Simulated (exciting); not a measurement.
# The N K absorption edge of AlN, electron and core hole interacting

AlN (space group F4̄3m, No. 216); a = 4.368 Å. The absorbing N atom has four Al at 1.89 Å as nearest neighbours. The all-electron program exciting solved the Bethe–Salpeter equation for the N K edge on PBE bands, with 11 empty bands on 6 × 6 × 6 k-points and a Lorentzian half width of 0.45 eV. The curves differ in how much of the interaction between the excited electron and the core hole they keep.

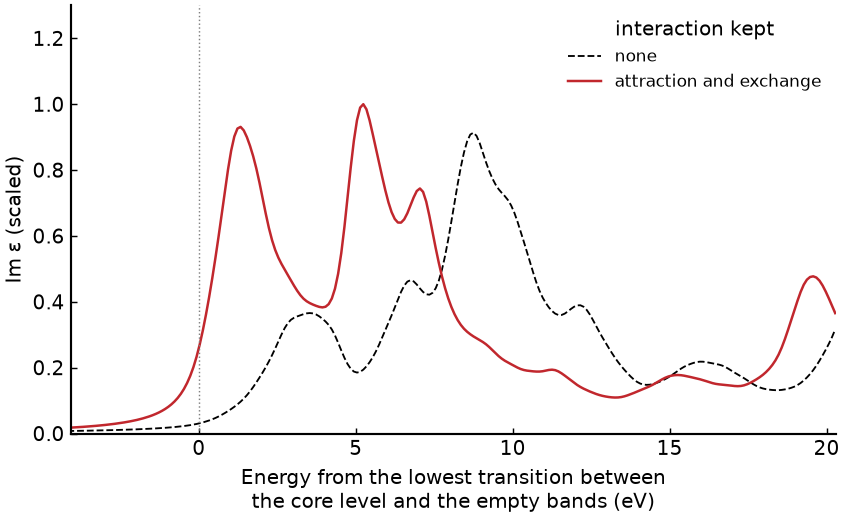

In the range drawn the curve without any interaction is highest at 8.7 eV, the one with the full interaction at 1.3 and 5.2 eV. Of the absorption drawn, the part below 3 eV rises from 8 to 28 %: the attraction between the electron and the hole moves weight down. The first bright line lies 0.1 eV above the plot's zero but 0.1 eV below the lowest transition that this mesh of k-points holds: the core hole attracts the electron, but whether it binds it this run doesn't tell. On 216 k-points such energies aren't converged. This is not the usual form of AlN, which has the space group P6₃mc.

Values given without a source come from calculations.

Wall times in the study that this comes from, which may hold more runs than are used here (exciting, PBE, LAPW, AlN, 2 atoms, k-mesh 6×6×6), on shared hosts:

| run | empty bands | hardware | runs | wall time |
| --- | --- | --- | --- | --- |
| SCF | – | 2 MPI ranks of Arm Neoverse V2 | 2 | 14 to 15 s each |
| core-level BSE | 11 | 2 MPI ranks of Arm Neoverse V2 | 1 | 18 min |
| independent-particle core spectrum, from stored matrix elements | 11 | 2 threads of Arm Neoverse V2 | 1 | 1.5 s |

Each time is that of one step. Some steps read the files of earlier runs, which need not all be listed here.
